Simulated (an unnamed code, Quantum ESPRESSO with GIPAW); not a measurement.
# How far relaxation moves the shieldings of LiF, part 2 of 2

Shieldings are sensitive to bond lengths. How much do they change when the atoms and cell of LiF are relaxed?

DFT, PBE, plane-wave PAW (pslibrary 1.0.0 recipes), relaxation.

So far. Step 2 (A first single point): At 3.6 GPa the cell is away from the equilibrium volume of this level: left free, it would expand.

**3. Relaxing the atoms**

Lattice and positions are set free, within the symmetry that the program keeps.

Input file relax.in:

```
&control
  calculation = 'vc-relax'
  prefix = 'x'
  outdir = './tmp/'
  pseudo_dir = './'
  nstep = 50
  forc_conv_thr = 6.0d-04
  etot_conv_thr = 1.0d-05
/
&system
  ibrav = 0
  nat = 4
  ntyp = 2
  ecutwfc = 55
  ecutrho = 330
  nbnd = 10
/
&electrons
  conv_thr = 1.0d-08
  mixing_beta = 0.7
  electron_maxstep = 100
/
&ions
/
&cell
  press_conv_thr = 0.5
/
ATOMIC_SPECIES
  F 18.998 F.pbe-n-kjpaw_psl.1.0.0-gipaw.UPF
  Li 6.940 Li.pbe-sl-kjpaw_psl.1.0.0-gipaw.UPF
CELL_PARAMETERS angstrom
  3.06093982 0.00000000 0.00000000
  -1.53046991 2.65085164 0.00000000
  0.00000000 0.00000000 4.80732457
ATOMIC_POSITIONS crystal
  F 0.66666667 0.33333333 0.49384374
  F 0.33333333 0.66666667 0.99384374
  Li 0.66666667 0.33333333 0.88115426
  Li 0.33333333 0.66666667 0.38115426
K_POINTS automatic
  6 6 3 0 0 0
```

Started as:

```console
mpirun -np 2 pw.x -nk 2 -in relax.in > relax.out
```

Log:

```text
using ibrav=0 with symmetry is DISCOURAGED, use correct ibrav instead

     bravais-lattice index     =            0
     lattice parameter (alat)  =       5.7843  a.u.
     unit-cell volume          =     263.2330 (a.u.)^3
     number of atoms/cell      =            4
     number of atomic types    =            2
     number of electrons       =        20.00
     number of Kohn-Sham states=           10
     kinetic-energy cutoff     =      55.0000  Ry
     charge density cutoff     =     330.0000  Ry
     scf convergence threshold =      1.0E-08
     mixing beta               =       0.7000
     number of iterations used =            8  plain     mixing
     energy convergence thresh.=      1.0E-05
     force convergence thresh. =      6.0E-04
     press convergence thresh. =      5.0E-01
     Exchange-correlation= SLA-PW-PBX-PBC
                           (   1   4   3   4   0   0   0)
     nstep                     =           50

     celldm(1)=   5.784338  celldm(2)=   0.000000  celldm(3)=   0.000000
     celldm(4)=   0.000000  celldm(5)=   0.000000  celldm(6)=   0.000000

     crystal axes: (cart. coord. in units of alat)
               a(1) = (   1.000000   0.000000   0.000000 )
               a(2) = (  -0.500000   0.866025   0.000000 )
               a(3) = (   0.000000   0.000000   1.570539 )

     reciprocal axes: (cart. coord. in units 2 pi/alat)
               b(1) = (  1.000000  0.577350 -0.000000 )
               b(2) = (  0.000000  1.154701  0.000000 )
               b(3) = (  0.000000 -0.000000  0.636724 )

     PseudoPot. # 1 for F  read from file:
     ./F.pbe-n-kjpaw_psl.1.0.0-gipaw.UPF

     PseudoPot. # 2 for Li read from file:
     ./Li.pbe-sl-kjpaw_psl.1.0.0-gipaw.UPF

     atomic species   valence    mass     pseudopotential
     F                 7.00    18.99800     F ( 1.00)
     Li                3.00     6.94000     Li( 1.00)

     12 Sym. Ops. (no inversion) found ( 6 have fractional translation)

   Cartesian axes

     site n.     atom                  positions (alat units)
         1        F      tau(   1) = (   0.5000000   0.2886751   0.7756007  )
         2        F      tau(   2) = (  -0.0000000   0.5773503   1.5608701  )
         3        Li     tau(   3) = (   0.5000000   0.2886751   1.3838869  )
         4        Li     tau(   4) = (  -0.0000000   0.5773503   0.5986175  )

     number of k points=    14
                       cart. coord. in units 2pi/alat
        k(    1) = (   0.0000000   0.0000000   0.0000000), wk =   0.0185185
        k(    2) = (   0.0000000   0.0000000   0.2122414), wk =   0.0370370
        k(    3) = (   0.0000000   0.1924501   0.0000000), wk =   0.1111111
        k(    4) = (   0.0000000   0.1924501   0.2122414), wk =   0.2222222
        k(    5) = (   0.0000000   0.3849002   0.0000000), wk =   0.1111111
        k(    6) = (   0.0000000   0.3849002   0.2122414), wk =   0.2222222
        k(    7) = (   0.0000000  -0.5773503   0.0000000), wk =   0.0555556
        k(    8) = (   0.0000000  -0.5773503   0.2122414), wk =   0.1111111
        k(    9) = (   0.1666667   0.2886751   0.0000000), wk =   0.1111111
        k(   10) = (   0.1666667   0.2886751   0.2122414), wk =   0.2222222
[...]
Dense  grid:    26609 G-vectors     FFT dimensions: (  36,  36,  54)

     Smooth grid:    14485 G-vectors     FFT dimensions: (  27,  27,  48)

     Check: negative core charge=   -0.000003

     Initial potential from superposition of free atoms

     starting charge      19.9908, renormalised to      20.0000
     Starting wfcs are   18 randomized atomic wfcs

     Self-consistent Calculation

     iteration #  1     ecut=    55.00 Ry     beta= 0.70
     Davidson diagonalization with overlap
     ethr =  1.00E-02,  avg # of iterations =  1.0

     total energy              =    -149.18274931 Ry
     estimated scf accuracy    <       0.39445001 Ry

     iteration #  2     ecut=    55.00 Ry     beta= 0.70
     Davidson diagonalization with overlap
     ethr =  1.97E-03,  avg # of iterations =  3.6

     total energy              =    -149.30210554 Ry
     estimated scf accuracy    <       0.34073861 Ry

     iteration #  3     ecut=    55.00 Ry     beta= 0.70
     Davidson diagonalization with overlap
     ethr =  1.70E-03,  avg # of iterations =  2.0

     total energy              =    -149.36873161 Ry
     estimated scf accuracy    <       0.00218771 Ry

     iteration #  4     ecut=    55.00 Ry     beta= 0.70
     Davidson diagonalization with overlap
     ethr =  1.09E-05,  avg # of iterations =  5.9

     total energy              =    -149.37058987 Ry
     estimated scf accuracy    <       0.00109019 Ry

     iteration #  5     ecut=    55.00 Ry     beta= 0.70
     Davidson diagonalization with overlap
     ethr =  5.45E-06,  avg # of iterations =  2.0

     total energy              =    -149.37079618 Ry
     estimated scf accuracy    <       0.00000830 Ry

     iteration #  6     ecut=    55.00 Ry     beta= 0.70
     Davidson diagonalization with overlap
     ethr =  4.15E-08,  avg # of iterations =  6.5

     total energy              =    -149.37081188 Ry
     estimated scf accuracy    <       0.00000320 Ry

     iteration #  7     ecut=    55.00 Ry     beta= 0.70
     Davidson diagonalization with overlap
[...]
End final coordinates

     XML data file

     Final scf calculation at the relaxed structure.
     The G-vectors are recalculated for the final unit cell
     Results may differ from those at the preceding step.

     bravais-lattice index     =            0
     lattice parameter (alat)  =       5.7843  a.u.
     unit-cell volume          =     277.8138 (a.u.)^3
     number of atoms/cell      =            4
     number of atomic types    =            2
     number of electrons       =        20.00
     number of Kohn-Sham states=           10
     kinetic-energy cutoff     =      55.0000  Ry
     charge density cutoff     =     330.0000  Ry
     scf convergence threshold =      1.0E-10
     mixing beta               =       0.7000
     number of iterations used =            8  plain     mixing
     press convergence thresh. =      5.0E-01
     Exchange-correlation= SLA-PW-PBX-PBC
                           (   1   4   3   4   0   0   0)

     celldm(1)=   5.784338  celldm(2)=   0.000000  celldm(3)=   0.000000
     celldm(4)=   0.000000  celldm(5)=   0.000000  celldm(6)=   0.000000

     crystal axes: (cart. coord. in units of alat)
               a(1) = (   1.018905  -0.000000   0.000000 )
               a(2) = (  -0.509452   0.882397   0.000000 )
               a(3) = (   0.000000   0.000000   1.596596 )

     reciprocal axes: (cart. coord. in units 2 pi/alat)
               b(1) = (  0.981446  0.566638 -0.000000 )
               b(2) = (  0.000000  1.133276 -0.000000 )
               b(3) = ( -0.000000 -0.000000  0.626333 )

     PseudoPot. # 1 for F  read from file:
     ./F.pbe-n-kjpaw_psl.1.0.0-gipaw.UPF

     PseudoPot. # 2 for Li read from file:
     ./Li.pbe-sl-kjpaw_psl.1.0.0-gipaw.UPF

     atomic species   valence    mass     pseudopotential
     F                 7.00    18.99800     F ( 1.00)
     Li                3.00     6.94000     Li( 1.00)

     12 Sym. Ops. (no inversion) found ( 6 have fractional translation)

   Cartesian axes

     site n.     atom                  positions (alat units)
         1        F      tau(   1) = (   0.5094524   0.2941325   0.7884855  )
         2        F      tau(   2) = (  -0.0000000   0.5882649   1.5867834  )
         3        Li     tau(   3) = (   0.5094524   0.2941325   1.4068303  )
         4        Li     tau(   4) = (  -0.0000000   0.5882649   0.6085325  )

     number of k points=    14
                       cart. coord. in units 2pi/alat
[...]
k(   10) = (   0.1635743   0.2833191   0.2087775), wk =   0.2222222
        k(   11) = (   0.1635743   0.4721984  -0.0000000), wk =   0.2222222
        k(   12) = (   0.1635743   0.4721984   0.2087775), wk =   0.4444444
        k(   13) = (   0.3271487   0.5666381  -0.0000000), wk =   0.0370370
        k(   14) = (   0.3271487   0.5666381   0.2087775), wk =   0.0740741

     Dense  grid:    28061 G-vectors     FFT dimensions: (  36,  36,  54)

     Smooth grid:    15259 G-vectors     FFT dimensions: (  27,  27,  48)

     Check: negative core charge=   -0.000003

     Initial potential from superposition of free atoms

     starting charge      19.9908, renormalised to      20.0000
     Starting wfcs are   18 randomized atomic wfcs

     Self-consistent Calculation

[...]
total energy              =    -149.37273533 Ry
[...]
iteration #  6     ecut=    55.00 Ry     beta= 0.70
     Davidson diagonalization with overlap
     ethr =  6.88E-08,  avg # of iterations =  6.0

     total energy              =    -149.37275227 Ry
     estimated scf accuracy    <       0.00000357 Ry

     iteration #  7     ecut=    55.00 Ry     beta= 0.70
     Davidson diagonalization with overlap
     ethr =  1.79E-08,  avg # of iterations =  2.0

     total energy              =    -149.37275265 Ry
     estimated scf accuracy    <       0.00000028 Ry

     iteration #  8     ecut=    55.00 Ry     beta= 0.70
     Davidson diagonalization with overlap
     ethr =  1.39E-09,  avg # of iterations =  3.9

     total energy              =    -149.37275277 Ry
     estimated scf accuracy    <          4.5E-09 Ry

     iteration #  9     ecut=    55.00 Ry     beta= 0.70
     Davidson diagonalization with overlap
     ethr =  2.27E-11,  avg # of iterations =  6.4

     total energy              =    -149.37275277 Ry
     estimated scf accuracy    <          9.1E-10 Ry

     iteration # 10     ecut=    55.00 Ry     beta= 0.70
     Davidson diagonalization with overlap
     ethr =  4.56E-12,  avg # of iterations =  2.1

     End of self-consistent calculation
     [one-electron energies left out]

!    total energy              =    -149.37275277 Ry
     total all-electron energy =      -430.198212 Ry
     estimated scf accuracy    <          9.6E-12 Ry

     The total energy is the sum of the following terms:
     one-electron contribution =     -69.90488587 Ry
     hartree contribution      =      42.23162494 Ry
     xc contribution           =     -26.74054074 Ry
     ewald contribution        =     -72.78566141 Ry
     one-center paw contrib.   =     -22.17328970 Ry

     convergence has been achieved in  10 iterations

     Forces acting on atoms (cartesian axes, Ry/au):

     atom    1 type  1   force =     0.00000000    0.00000000    0.00001014
     atom    2 type  1   force =    -0.00000000   -0.00000000    0.00001014
     atom    3 type  2   force =    -0.00000000   -0.00000000   -0.00001014
     atom    4 type  2   force =     0.00000000    0.00000000   -0.00001014

     Total force =     0.000020     Total SCF correction =     0.000001

     Computing stress (Cartesian axis) and pressure

          total   stress  (Ry/bohr**3)                   (kbar)     P=       -1.19
  -0.00000845   0.00000000   0.00000000           -1.24        0.00        0.00
   0.00000000  -0.00000845   0.00000000            0.00       -1.24        0.00
   0.00000000   0.00000000  -0.00000741            0.00        0.00       -1.09

     Rough estimate of the error that the scf leaves in this stress (largest component):     0.01 kbar

     WARNING: with the G-vectors of the final cell the stress error is     1.24 kbar (threshold  0.50)
     and the largest force  1.0E-05 Ry/bohr (threshold  6.0E-04). At least one is too large:
     relax again from the final structure, or raise ecutwfc

     XML data file, charge density, pseudopotentials, collected wavefunctions

   JOB DONE.
```

The steps of the relaxation:

```csv
step,energy less that of the first step (eV),largest force (eV/Å),volume (Å³)
1,0.0000,0.0015,39.01
2,-0.0099,0.0003,39.61
3,-0.0167,0.0000,40.29
4,-0.0198,0.0001,41.10
5,-0.0199,0.0002,41.17
6,-0.0264,0.0003,41.17
```

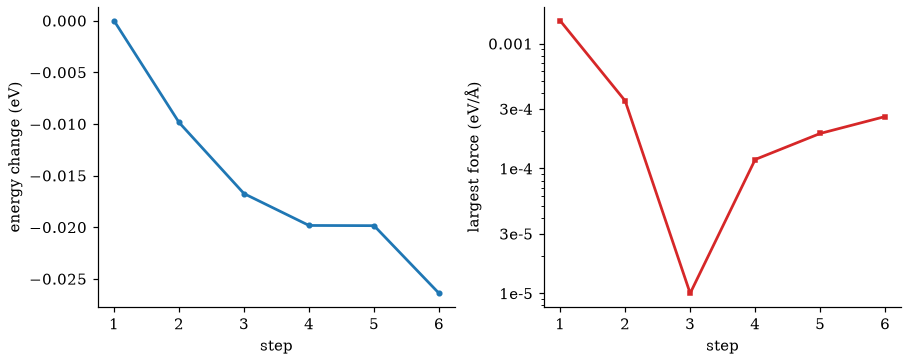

Energy and largest force along the relaxation.

```csv
"conventional cell, symmetrised",before,after,change
a (Å),3.061,3.119,+1.9 %
b (Å),3.061,3.119,+1.9 %
c (Å),4.807,4.887,+1.7 %
volume (Å³/atom),9.75,10.29,+5.5 %
```

Final coordinates:

```
CELL_PARAMETERS angstrom
3.11881 0.00000 0.00000
-1.55940 2.70097 0.00000
0.00000 0.00000 4.88708
ATOMIC_POSITIONS crystal
F 0.66667 0.33333 0.49385
F 0.33333 0.66667 0.99385
Li 0.66667 0.33333 0.88114
Li 0.33333 0.66667 0.38114
```

The relaxation ends with a largest force of 2.6e-4 eV/Å.

**4. Shieldings on the relaxed structure**

The current that a uniform magnetic field induces gives the shielding at each nucleus.

pw.x and gipaw.x (a patched development version of Quantum ESPRESSO), PBE, 55 Ry, mesh 7×7×4.

Input file nmr.in:

```
&inputgipaw
  job = 'nmr'
  prefix = 'x'
  tmp_dir = './tmp/'
  restart_mode = 'from_scratch'
  verbosity = 'low'
  q_gipaw = 0.01
  spline_ps = .true.
  conv_threshold = 1.0d-14
  use_nmr_macroscopic_shape = .true.
  pawproj(1) = .true.
  pawproj(2) = .true.
/
```

Started as:

```console
mpirun -np 2 gipaw.x -nk 2 -in nmr.in > nmr.out
```

Log:

```text
[banner, memory and clock lines left out]
[a note of our patched build left out]

     Parallelizing q-star over 1 images

     IMPORTANT: XC functional enforced from input :
     Exchange-correlation= PBE
                           (   1   4   3   4   0   0   0)
     Any further DFT definition will be discarded
     Please, verify this is what you really want

     Check: negative core charge=   -0.000003
[...]
WARNING: some symmetry operations do not permute x, y and z, so the susceptibility and the shape term are
     wrong: all shieldings move alike (in wurtzite BN nosym gave 13 and 6 ppm more at 3 and 6 points an axis).
     Run pw.x with nosym, and raise the mesh until the susceptibility stays

     alpha_pv=     80.9988 eV

     spline_ps is .false., expect some extrapolation errors

     q-space interpolation up to    66.00 Rydberg

     GIPAW job: nmr
     NMR macroscopic correction: yes
             0.6667          0.0000          0.0000
             0.0000          0.6667          0.0000
             0.0000          0.0000          0.6667
[...]
Paramagnetic US L_R Q_R contribution in ppm:

     Atom  1  F   pos: (  0.500000  0.288675  0.773856)  para_lq sigma:        -298.98
[...]
Atom  2  F   pos: ( -0.000000  0.577350  1.557342)  para_lq sigma:        -298.98
[...]
Atom  3  Li  pos: (  0.500000  0.288675  1.380728)  para_lq sigma:          -0.30
[...]
Atom  4  Li  pos: ( -0.000000  0.577350  0.597242)  para_lq sigma:          -0.30
[...]
Total NMR chemical shifts in ppm: ---------------------------------------
     (adopting the Simpson convention for anisotropy and asymmetry)-----------

     Atom  1  F   pos: (  0.500000  0.288675  0.773856)  Total sigma:         376.36
[...]
F       1    anisotropy:     -1.16    eta:    0.0000
[...]
Atom  2  F   pos: ( -0.000000  0.577350  1.557342)  Total sigma:         376.36
[...]
Atom  3  Li  pos: (  0.500000  0.288675  1.380728)  Total sigma:          87.39
[...]
Li      3    anisotropy:     -2.19    eta:    0.0000
[...]
Atom  4  Li  pos: ( -0.000000  0.577350  0.597242)  Total sigma:          87.39
[...]
```

Before and after, with the shape term (5.3 ppm in this log) taken off:

```csv
site,atom no.,mean bond before (Å),after (Å),σ_iso before (ppm),after (ppm)
F,1,1.852,1.885,367.0,371.1
Li,3,1.852,1.885,81.49,82.08
```

**5. Summary of results**

```json
{
 "σ_iso of F": "371.1 ppm",
 "σ_iso of Li": "82.08 ppm"
}
```

What this shows: The largest change of shielding is +4.0 ppm, on F. The largest move of an atom is 0.000 Å in the cell's frame. This build of gipaw.x prints that it is not audited and that its numbers are no references by themselves. The session's other runs are not shown; 1 of its 17 runs failed.

[Banner, clock, file and message-heading lines were taken out of the pw.x and gipaw.x logs.]

[Logs are printed without paths, hosts, clocks, repeated set-up lines and the standing remarks that a program may print on its own settings, such as how far it seeks lower states.]

[Hosts, paths, dates, database ids (printed as entryN), source tags and the programs' standing remarks are cut or masked in the printed files.]

[This study's Quantum ESPRESSO runs used a patched development version (8.0dev).]
